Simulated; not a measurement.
# Relaxation around Ta on the Ga site in GaN

Ta on the Ga site in GaN, a crystal with space group P6₃mc: charge state +1, in a supercell of 72 atoms whose total spin moment was set to 1 μB. The atoms were relaxed with r²SCAN.

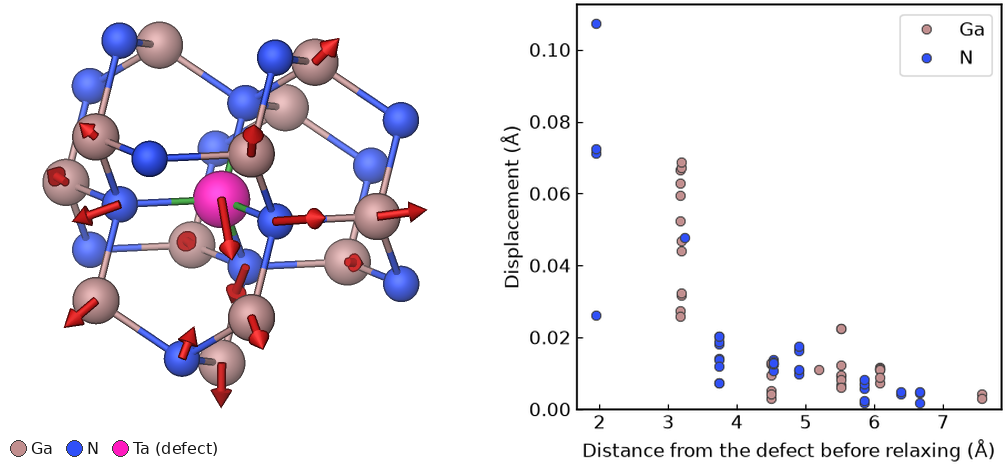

Left: the surroundings of the defect before relaxing, with arrows 14 times as long as the displacements. Right: how far each other atom moves.

The nearest neighbours of the Ta atom are four N. Their distance from it grows from 1.95 to 2.01 Å on average. They don't all do so alike: afterwards they lie between 1.97 and 2.05 Å away. Ta itself leaves the site's centre by 0.11 Å. The largest displacement of another atom is 0.11 Å; beyond 4.8 Å, half the shortest distance between a defect and its periodic image, no atom moves by more than 0.03 Å.

The run (relaxation of atoms, r2SCAN, spin-polarised, TaGa35N36, 72 atoms, charge +1, k-mesh 1×1×1, cutoff 500 eV) took 12 min on 4 threads of Arm Neoverse V1, shared host.
